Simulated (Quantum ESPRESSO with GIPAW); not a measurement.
# Strain and the 15N shielding in Be3N2

GIPAW runs (PBEsol, plane-wave PAW from pslibrary 1.0.0 recipes, cutoffs 55 and 340 Ry, one 9×9×3 mesh for all shielding runs; Quantum ESPRESSO with GIPAW, a patched development version; no spin-orbit coupling, no macroscopic shape term) on Be3N2, space group P6_3/mmc before straining. The cell below is strained equally along all axes, and the atoms are relaxed in pw.x at each strain, zero included.

```
N Be
1.0
     2.84168    0.00000    0.00000
    -1.42084    2.46097    0.00000
     0.00000    0.00000    9.74684
N Be
4 6
Direct
  0.66667 0.33333 0.75000
  0.33333 0.66667 0.25000
  0.00000 0.00000 0.50000
  0.00000 0.00000 0.00000
  0.00000 0.00000 0.75000
  0.00000 0.00000 0.25000
  0.33333 0.66667 0.42167
  0.66667 0.33333 0.92167
  0.66667 0.33333 0.57833
  0.33333 0.66667 0.07833
```

The cell is a computed entry of the Materials Project; it need not be the form that is stable at ambient conditions.

The bonds are those of N(2) (atom 3; bound to Be6). One row is withheld.

```tsv
strain (%)	mean bond (Å)	σ_iso N(1) (ppm)	σ_iso N(2) (ppm)	σ_iso Be(1) (ppm)	σ_iso Be(2) (ppm)	span N(2) (ppm)
-2	1.7722	154.06	219.81	83.715	91.254	25.4
-1.5	1.7816	152.47	217.12	83.837	91.274	24.5
-1	1.7909	150.85	214.38	83.956	91.293	23.5
0	1.8096	147.51	208.76	84.183	91.326	21.6
+0.5	1.8188	?	?	?	?	?
+1	1.8284	144.06	202.93	84.400	91.354	19.7
+2	1.8471	140.47	196.89	84.604	91.375	17.6
```

**Task.** Fit σ_iso of N(2) against strain, judge whether a straight line is enough, and predict the withheld row at +0.5 %.

1. With n = 6: Σx = -1.500, Σy = 1259.89, Σx² = 12.2500, Σxy = -382.970.

2. Slope b = (nΣxy − ΣxΣy)/(nΣx² − (Σx)²) = -5.73 ppm per %, intercept a = (Σy − bΣx)/n = 208.55 ppm.

3. Residuals (run less line), in the order of the table: -0.19, -0.02, +0.10, +0.21, +0.11, -0.21 ppm. They bend in one sense; the largest is 0.9 % of the range of σ, so a line serves for most purposes and a parabola takes up the rest: σ = 208.76 − 5.729 x − 0.102 x², with residuals of 0.01 ppm or less.

4. At +0.5 % (inside the fitted range) the line gives 205.69 ppm and the parabola 205.87 ppm.

5. The run gives:

```tsv
strain (%)	mean bond (Å)	σ_iso N(1) (ppm)	σ_iso N(2) (ppm)	σ_iso Be(1) (ppm)	σ_iso Be(2) (ppm)	span N(2) (ppm)
+0.5	1.8188	145.79	205.89	84.288	91.341	20.7
```

Prediction less run: the line misses by -0.20 ppm, the parabola by -0.02 ppm. By the parabola, a strain of +1 % changes σ of N(2) by -5.83 ppm and one of −1 % by +5.63 ppm; the mean slope is -5.73 ppm per %, or 3.1 ppm for 0.01 Å of mean bond length. The shift moves the opposite way, scaled by the slope of a reference line. Over the table σ of N(1) goes from 154.06 to 140.47 ppm. Over the table σ of Be(1) goes from 83.72 to 84.60 ppm. Over the table σ of Be(2) goes from 91.25 to 91.38 ppm. Zero strain is the database's lattice with relaxed atoms, not this functional's rest cell, and neither cutoff nor mesh was tested for the slopes. The omitted shape term, common to all sites, changes with strain too. This build of gipaw.x prints that it is not audited and that its numbers are no references by themselves. The relaxations ran on cheaper settings and stop at small residual forces, which adds noise that small residuals can't be told from. pw.x warned of eigenvalues not converged in some cycles of these runs, which then met the threshold.

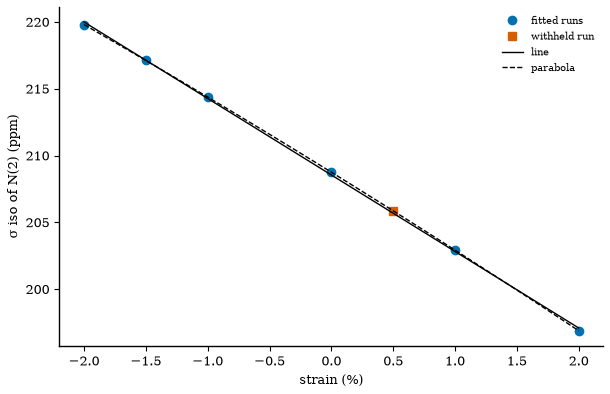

σ_iso of N(2) against strain.

Measured cost of this study's runs, whether or not they are used above (PBEsol, Be3N2, 10 atoms, k-mesh 9×9×3, cutoff 55 Ry), all on 4 MPI ranks of Arm Neoverse V1, shared host:

| program | run | runs | wall time |
| --- | --- | --- | --- |
| Quantum ESPRESSO's pw.x | SCF | 7 | 32 to 52 s each |
| Quantum ESPRESSO's gipaw.x | NMR shieldings | 7 | 2.7 to 2.9 min each |

Each time is that of one step. Some steps read the files of earlier runs, which need not all be listed here.

[Banner, clock, file and message-heading lines were taken out of the pw.x and gipaw.x logs.]

[Logs are printed without paths, hosts, clocks, repeated set-up lines and the standing remarks that a program may print on its own settings, such as how far it seeks lower states.]

[Hosts, paths, dates, database ids (printed as entryN), source tags and the programs' standing remarks are cut or masked in the printed files.]

[This study's Quantum ESPRESSO runs used a patched development version (8.0dev).]
